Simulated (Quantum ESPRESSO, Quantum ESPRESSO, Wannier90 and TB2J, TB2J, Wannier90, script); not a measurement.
**Fe: do exchange couplings predict the energies of magnetic orders?**

How well do couplings taken about one state of Fe predict the energy of another order?

Calculated with Quantum ESPRESSO, Wannier90 and TB2J; PBE, plane waves, collinear spins.

The database entry behind the starting cell differs from later determinations by our own check (an axis about 0.7 % long against later determinations), so it need not match the best structure at ambient conditions.

## (1) Set-up

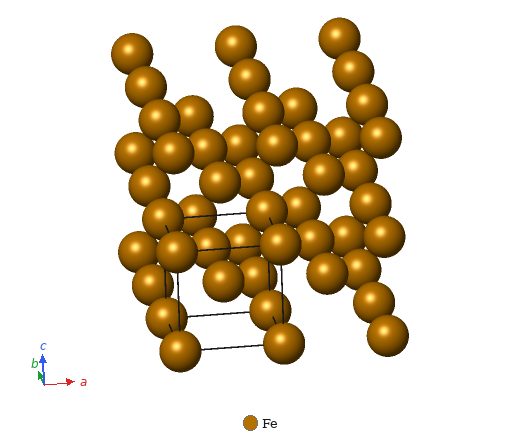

The starting structure, seen slightly off an axis (iron orange). 2×3×2 cells are drawn. This picture shows the conventional cell, with its axes. Some periodic images of atoms are drawn too.

The cell is taken from the Crystallography Open Database. 

## (2) The magnetic state

Isotropic couplings come from the two spin channels of a collinear state, so this run has no spin–orbit coupling. It also sets the energy scale for the windows.

Starting order: parallel moments.

The input, scf.in:

```
&control
  calculation = 'scf', prefix = 'w', outdir = './tmp', pseudo_dir = './pseudo'
/
&system
  ibrav = 0, nat = 1, ntyp = 1
  ecutwfc = 77
  occupations = 'smearing', smearing = 'fd', degauss = 0.003675
  nbnd = 16
  nspin = 2
  starting_magnetization(1) = 0.262
/
&electrons
  conv_thr = 1e-09, mixing_beta = 0.4, mixing_mode = 'plain', electron_maxstep = 100
/
CELL_PARAMETERS angstrom
 -1.44300000 1.44300000 1.44300000
 1.44300000 -1.44300000 1.44300000
 1.44300000 1.44300000 -1.44300000
ATOMIC_SPECIES
 Fe 1.0 Fe.upf
ATOMIC_POSITIONS crystal
 Fe 0.00000000 0.00000000 0.00000000
K_POINTS automatic
 10 10 10 0 0 0
```

Started as:

```bash
$ OMP_NUM_THREADS=1 mpirun -n 4 pw.x -nk 4 -in scf.in > scf.out
```

Numbers of over 12 decimals in the logs are rounded to 6 here.

Output:

```text
[excerpt: banner, timings and solver notes left out]
Program PWSCF v.7.5 starts
     bravais-lattice index     =            0
     lattice parameter (alat)  =       4.7231  a.u.
     unit-cell volume          =      81.1065 (a.u.)^3
     number of atoms/cell      =            1
     number of atomic types    =            1
     number of electrons       =        16.00
     number of Kohn-Sham states=           16
     kinetic-energy cutoff     =      77.0000  Ry
     charge density cutoff     =     308.0000  Ry
     scf convergence threshold =      1.0E-09
     mixing beta               =       0.4000
     number of iterations used =            8  plain     mixing
     Exchange-correlation= PBE
                           (   1   4   3   4   0   0   0)
     celldm(1)=   4.723086  celldm(2)=   0.000000  celldm(3)=   0.000000
     celldm(4)=   0.000000  celldm(5)=   0.000000  celldm(6)=   0.000000
     crystal axes: (cart. coord. in units of alat)
               a(1) = (  -0.577350   0.577350   0.577350 )
               a(2) = (   0.577350  -0.577350   0.577350 )
               a(3) = (   0.577350   0.577350  -0.577350 )
     reciprocal axes: (cart. coord. in units 2 pi/alat)
               b(1) = ( -0.000000  0.866025  0.866025 )
               b(2) = (  0.866025 -0.000000  0.866025 )
               b(3) = (  0.866025  0.866025  0.000000 )
     PseudoPot. # 1 for Fe read from file:
     ./pseudo/Fe.upf
     Pseudo is Norm-conserving + core correction, Zval = 16.0
     Generated using ONCVPSP code by D. R. Hamann
     atomic species   valence    mass     pseudopotential
     Fe               16.00     1.00000     Fe( 1.00)
     Starting magnetic structure
     atomic species   magnetization
     Fe              0.262
     48 Sym. Ops., with inversion, found
   Cartesian axes
     site n.     atom                  positions (alat units)
         1        Fe     tau(   1) = (   0.0000000   0.0000000   0.0000000  )
     number of k points=    47  Fermi-Dirac smearing, width (Ry)=  0.0037
                       cart. coord. in units 2pi/alat
        k(    1) = (   0.0000000   0.0000000   0.0000000), wk =   0.0010000
        k(    2) = (   0.0866025   0.0866025   0.0000000), wk =   0.0120000
        k(    3) = (   0.1732051   0.1732051   0.0000000), wk =   0.0120000
        k(    4) = (   0.2598076   0.2598076   0.0000000), wk =   0.0120000
        k(    5) = (   0.3464102   0.3464102   0.0000000), wk =   0.0120000
        k(    6) = (  -0.4330127  -0.4330127   0.0000000), wk =   0.0060000
[... cut ...]
   -67.9704 -34.0613 -34.0032 -34.0032  14.3490  16.1856  17.9724  17.9724
    18.9074  20.6407  32.1067  32.1067  34.2122  35.7870  48.2142  51.0282
          k = 0.0000-0.0866 0.6062 (   922 PWs)   bands (ev):
   -67.9564 -34.1115 -34.0376 -34.0116  14.9285  15.5891  18.1294  18.3880
    19.5460  22.1613  28.7565  30.4178  34.2978  36.4909  44.3597  50.4871
          k =-0.8660-0.1732-0.1732 (   924 PWs)   bands (ev):
   -67.9511 -34.1375 -34.0506 -34.0083  15.1702  15.2978  18.1149  18.5023
    19.9249  24.1900  25.9749  29.7540  34.2517  37.7211  42.3248  50.1800
          k =-0.7794-0.0866-0.1732 (   922 PWs)   bands (ev):
   -67.9472 -34.1169 -34.0824 -34.0209  15.0724  15.2046  18.1956  19.1388
    19.6920  24.4126  27.4388  27.8183  35.0901  36.1587  41.3171  50.8202
          k = 0.0000 0.0000 0.6928 (   916 PWs)   bands (ev):
   -67.9434 -34.0953 -34.0732 -34.0732  14.8807  15.1105  19.0798  19.0798
    19.5700  23.8419  28.5462  28.5462  33.6055  34.9174  40.7341  53.0592
          k =-0.8660-0.0866-0.0866 (   908 PWs)   bands (ev):
   -67.9384 -34.1104 -34.0865 -34.0749  14.8602  14.8838  19.2644  19.3847
    19.8542  26.0209  26.5294  27.7812  33.8284  34.7464  39.0111  53.4151
          k =-0.8660-0.8660-0.8660 (   904 PWs)   bands (ev):
   -67.9336 -34.1002 -34.1002 -34.1002  14.7156  14.7156  19.8277  19.8277
    19.8277  26.9495  26.9495  26.9495  33.4482  33.4482  37.7805  54.5236
     the Fermi energy is    17.2648 ev
!    total energy              =    -250.67405499 Ry
     estimated scf accuracy    <          4.5E-10 Ry
     smearing contrib. (-TS)   =      -0.00065840 Ry
     internal energy E=F+TS    =    -250.67339659 Ry
     The total energy is F=E-TS. E is the sum of the following terms:
     one-electron contribution =    -107.39265558 Ry
     hartree contribution      =      63.08983284 Ry
     xc contribution           =     -35.54429245 Ry
     ewald contribution        =    -170.82628139 Ry
     total magnetization       =     2.32 Bohr mag/cell
     absolute magnetization    =     2.51 Bohr mag/cell
     convergence has been achieved in  13 iterations
     XML data file, charge density, pseudopotentials, collected wavefunctions
     Called by init_run:
     Called by electrons:
     Called by c_bands:
     Called by *egterg:
     Called by h_psi:
                                        0.00s GPU  (     931 calls)
     General routines
     Parallel routines
=------------------------------------------------------------------------------=
   JOB DONE.
=------------------------------------------------------------------------------=
=------------------------------------------------------------------------------=
   JOB DONE.
=------------------------------------------------------------------------------=
```

Wall time 14 s (4 MPI ranks of Arm Neoverse N1, shared host); 54 s of CPU time.

Numbers from this step:

```yaml
fermi_energy: 17.26 eV
magnetization: 2.32 μB
absolute_magnetization: 2.51 μB
```

Spin moment in the sphere by atom:

```csv
atom,spin moment in the sphere (μB)
Fe1,2.41
```

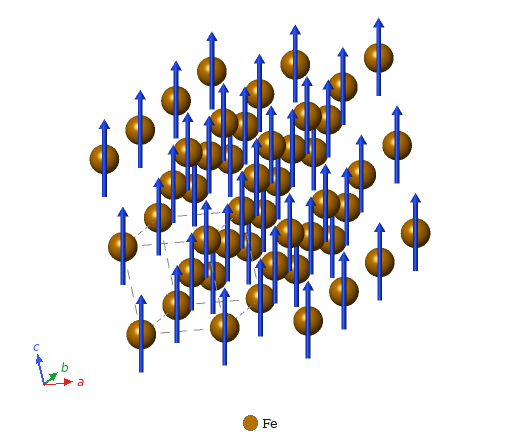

Spin moment in the sphere as arrows, the longest 2.41 μB. Up and down stand for the sign. Arrows give size and sign along the axis of quantisation, drawn up and down the page. 2×3×2 conventional cells are drawn. Some periodic images of atoms are drawn too.

The run ends ferromagnetic, in the typed pattern.

## (3) States on the Wannier mesh

This interface needs every point of a uniform mesh, without symmetry, and many empty states for the outer window.

The input, nscf.in:

```
&control
  calculation = 'nscf', prefix = 'w', outdir = './tmp', pseudo_dir = './pseudo', verbosity = 'low'
/
&system
  ibrav = 0, nat = 1, ntyp = 1
  ecutwfc = 77
  occupations = 'smearing', smearing = 'fd', degauss = 0.003675
  nbnd = 24
  nspin = 2
  starting_magnetization(1) = 0.262
  nosym = .true., noinv = .true.
/
&electrons
  conv_thr = 1e-09, mixing_beta = 0.4, mixing_mode = 'plain', electron_maxstep = 100, diago_full_acc = .true.
/
CELL_PARAMETERS angstrom
 -1.44300000 1.44300000 1.44300000
 1.44300000 -1.44300000 1.44300000
 1.44300000 1.44300000 -1.44300000
ATOMIC_SPECIES
 Fe 1.0 Fe.upf
ATOMIC_POSITIONS crystal
 Fe 0.00000000 0.00000000 0.00000000
K_POINTS crystal
343
 0.0000000000 0.0000000000 0.0000000000 0.00291545
 0.0000000000 0.0000000000 0.1428571429 0.00291545
 0.0000000000 0.0000000000 0.2857142857 0.00291545
 ... (the rest of the uniform mesh)
```

Started as:

```bash
$ OMP_NUM_THREADS=1 mpirun -n 4 pw.x -nk 4 -in nscf.in > nscf.out
```

Output:

```text
[excerpt: banner, timings and solver notes left out]
[banner, memory and clock lines left out]
     bravais-lattice index     =            0
     lattice parameter (alat)  =       4.7231  a.u.
     unit-cell volume          =      81.1065 (a.u.)^3
     number of atoms/cell      =            1
     number of atomic types    =            1
     number of electrons       =        16.00
     number of Kohn-Sham states=           24
     kinetic-energy cutoff     =      77.0000  Ry
     charge density cutoff     =     308.0000  Ry
[...]
new r_m :   0.4125 (alat units)  1.9483 (a.u.) for type    1
     The potential is recalculated from file :
     ./tmp/w.save/charge-density
     Starting wfcs are   10 randomized atomic wfcs +   14 random wfcs
     Band Structure Calculation
     End of band structure calculation
     Number of k-points >= 100: set verbosity='high' to print the bands.
     the Fermi energy is    17.2610 ev
     (compare with:    17.2648 eV, computed in scf)
     XML data file, pseudopotentials, collected wavefunctions
                                        0.00s GPU  (    4865 calls)
                                        0.00s GPU  (    4865 calls)
```

It took 69 s on 4 MPI ranks; 4.6 min of CPU time.

## (4) The interface to Wannier90, spin up

Overlaps and projections are written for Wannier90; the same call with spin_component = 'down' serves the other channel.

The input, pw2wan.in:

```
&inputpp
  outdir = './tmp', prefix = 'w', seedname = 'w_up'
  write_mmn = .true., write_amn = .true., spin_component = 'up'
/
```

Started as:

```bash
$ OMP_NUM_THREADS=1 mpirun -n 4 pw2wannier90.x -in pw2wan.in > pw2wannier90_up.out
```

Output:

```text
[excerpt: banner, timings and solver notes left out]
[banner, memory and clock lines left out]
     Reading nscf_save data
     ./tmp/w.save/
     IMPORTANT: XC functional enforced from input :
     Exchange-correlation= PBE
                           (   1   4   3   4   0   0   0)
     Any further DFT definition will be discarded
     Please, verify this is what you really want
     Reading collected, re-writing distributed wavefunctions
      Spin CASE ( up )
  Wannier mode is: standalone
  -----------------
  *** Reading nnkp
  -----------------
[...]
[... cut ...]
    0.000000    0.000000    0.000000  2  4  1    1.000000
    0.000000    0.000000    0.000000  2  5  1    1.000000
  Reading data about k-point neighbours
  All neighbours are found
  Opening pp-files
  *** Compute  A projections
  Number of local k points =      686
  AMN calculated
  ---------------
  *** Compute  M
  ---------------
  Number of local k points =      686
  MMN calculated
  *** Orbital terms are not computed
  *** SHC terms are not computed
  ----------------
  *** Write bands
  ----------------
  *** Plot info is not printed
  *** Parity info is not printed
  ------------
  *** Stop pp
  ------------
     Internal routines:
     Internal routines:
```

Elapsed: 21 s, on 4 MPI ranks; 82 s of CPU time.

## (5) Subspace and localisation, spin up

Wannier90 first disentangles the subspace, then fixes the gauge.

The input, w_up.win:

```
num_wann = 9
num_bands = 20
exclude_bands = 1-4
dis_win_max = 67.3
dis_froz_max = 20.26
dis_num_iter = 200
dis_conv_tol = 1e-7
dis_mix_ratio = 0.8
num_iter = 100
conv_tol = 1e-6
conv_window = 4
num_print_cycles = 50
guiding_centres = true
write_hr = true
write_xyz = true
begin projections
f=0.000000,0.000000,0.000000:s;p;d
end projections
begin unit_cell_cart
ang
 -1.44300000 1.44300000 1.44300000
 1.44300000 -1.44300000 1.44300000
 1.44300000 1.44300000 -1.44300000
end unit_cell_cart
begin atoms_frac
Fe 0.00000000 0.00000000 0.00000000
end atoms_frac
mp_grid = 7 7 7
begin kpoints
 0.0000000000 0.0000000000 0.0000000000
 0.0000000000 0.0000000000 0.1428571429
 0.0000000000 0.0000000000 0.2857142857
 ... (the rest of the uniform mesh)
end kpoints
```

Started as:

```bash
$ OMP_NUM_THREADS=1 mpirun -n 4 wannier90.x w_up > wannier90_up.out
```

Output:

```text
[excerpt: banners, tables of k-points and intermediate centres left out]
                                    SYSTEM
                                    ------
                              Lattice Vectors (Ang)
                    a_1    -1.443000   1.443000   1.443000
                    a_2     1.443000  -1.443000   1.443000
                    a_3     1.443000   1.443000  -1.443000
                   Unit Cell Volume:      12.01874  (Ang^3)
                        Reciprocal-Space Vectors (Ang^-1)
                    b_1     0.000000   2.177126   2.177126
[...]
 All done: wannier90 exiting
```

Numbers from this step:

| Item | Value |
| --- | --- |
| gauge-invariant spread | 4.953 Å² |
| diagonal spread | 0 Å² |
| off-diagonal spread | 3.059 Å² |
| total spread | 8.012 Å² |

Interpolated by postw90 (geninterp) along a path through the zone, the model misses the run's bands near the Fermi energy by 7.7 meV r.m.s. (40 meV at most).

## (6) Subspace and localisation, spin down

w_dn.win is the same file as w_up.win; the overlaps are those of the other spin channel.

Started as:

```bash
$ OMP_NUM_THREADS=1 mpirun -n 4 wannier90.x w_dn > wannier90_dn.out
```

Output:

```text
[excerpt: banners, tables of k-points and intermediate centres left out]
                                    SYSTEM
                                    ------
                              Lattice Vectors (Ang)
                    a_1    -1.443000   1.443000   1.443000
                    a_2     1.443000  -1.443000   1.443000
                    a_3     1.443000   1.443000  -1.443000
                   Unit Cell Volume:      12.01874  (Ang^3)
                        Reciprocal-Space Vectors (Ang^-1)
                    b_1     0.000000   2.177126   2.177126
[...]
 All done: wannier90 exiting
```

Read from the output:

| Quantity | Value |
| --- | --- |
| gauge-invariant spread | 5.140 Å² |
| diagonal spread | 0 Å² |
| off-diagonal spread | 3.318 Å² |
| total spread | 8.457 Å² |

Interpolated by postw90 (geninterp) along a path through the zone, the model misses the run's bands near the Fermi energy by 9.3 meV r.m.s. (34 meV at most).

## (7) Couplings by TB2J, mesh 11×11×11

TB2J builds Green's functions from the two spin models and rotates the on-site exchange splitting of each magnetic atom.

Started as:

```bash
$ OMP_NUM_THREADS=1 wann2J.py --posfile POSCAR --efermi 17.2648 --kmesh 11 11 11 --elements Fe --prefix_up w_up --prefix_down w_dn --emin -9.3 --nz 60 --rcut 8 --np 1 --output_path TB2J_results > tb2j.out
```

Output:

```text
TB2J version 0.9.22
Copyright (C) 2018-2026  TB2J group.
This software is distributed with the 2-Clause BSD License, without any warranty. For more details, see the LICENSE file delivered with this software.
Reading atomic structure from file ./POSCAR.
Reading Wannier90 hamiltonian: spin up.
Reading Wannier90 hamiltonian: spin down.
Starting to calculate exchange.
Using CPU for calculation.
starting to prepare eigenvalues and eigenvectors for 1331 k-points...
Finished preparing eigenvalues and eigenvectors.
starting to prepare eigenvalues and eigenvectors for 1331 k-points...
Finished preparing eigenvalues and eigenvectors.
A gap is found at -8.568921, set emin to it.
Green's function Calculation started.
All calculation finished. The results are in TB2J_results directory.
```

The first shells (meV; mean, least and largest); the sums below use all pairs:

```csv
pair,distance (Å),pairs,mean,least,largest
Fe-Fe,2.499,8,4.45,4.45,4.45
Fe-Fe,2.886,6,14.4,14.4,14.4
Fe-Fe,4.081,12,0.257,0.257,0.257
Fe-Fe,4.786,24,-1.50,-1.50,-1.50
Fe-Fe,4.999,8,0.568,0.568,0.568
Fe-Fe,5.772,6,-1.16,-1.16,-1.15
Fe-Fe,6.290,24,-0.267,-0.268,-0.267
Fe-Fe,6.453,24,-0.0118,-0.0122,-0.0115
```

(Continued in part 2 of 2.)

[Logs and program files are shortened in this print: banners, set-up blocks, solver, clock and traceback lines can be left out without a mark of their own.]

[Logs are printed without paths, hosts, clocks, repeated set-up lines and the standing remarks that a program may print on its own settings, such as how far it seeks lower states.]

[Hosts, paths, dates, database ids (printed as entryN), source tags and the programs' standing remarks are cut or masked in the printed files.]

[Where a cell is said to come from a database of computed structures, the database is the Materials Project.]

[Lattice constants of own cells that a recipe calls measured were typed without a cited source.]
